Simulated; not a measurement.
# Valence spectra of TiSe₂ from ultraviolet to X-rays

TiSe₂, trigonal, space group P3̄m1 (No. 164); a = 3.536 Å and c = 6.004 Å. Calculated with the PBE functional (a plane-wave cutoff of 420 eV and 12 × 12 × 6 k-points); the density of states was taken on 18 × 18 × 8 k-points. Each shell's density of states is weighted with its atomic cross section and broadened (Gaussian of 0.6 eV, Lorentzian of 0.05 eV growing by 0.08 eV per eV of depth).

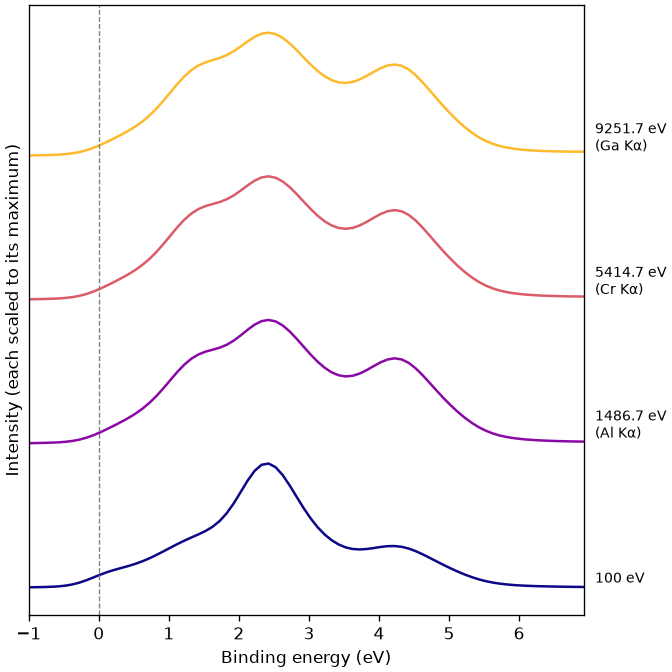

Shares of the plotted intensity:

```
    photon energy  Se 4p (%)  Ti 3d (%)  Se 4s (%)
           100 eV         17         82          1
1486.7 eV (Al Kα)         91          4          5
5414.7 eV (Cr Kα)         88          0          9
9251.7 eV (Ga Kα)         84          0         13
```

The strongest peak in the plot stays near 2.4 eV at every photon energy. Se 4p gives 17 % of the plotted intensity at 100 eV and 84 % at 9251.7 eV. Another strong line lies outside the plot: Se 4s at 12.4 eV (with 1486.7, 5414.7 and 9251.7 eV photons).

The levels are Kohn–Sham ones, so measured peaks can lie elsewhere, and satellites and background are missing. Counted by oxidation states this would be a semiconductor: PBE makes gaps too small and may have closed this one.

Run time: 7.8 s on 4 threads of Arm Neoverse V2, shared host (SCF, bands and DOS, PBE, TiSe2, 3 atoms, k-mesh 12×12×6, cutoff 420 eV, dense mesh 18×18×8).
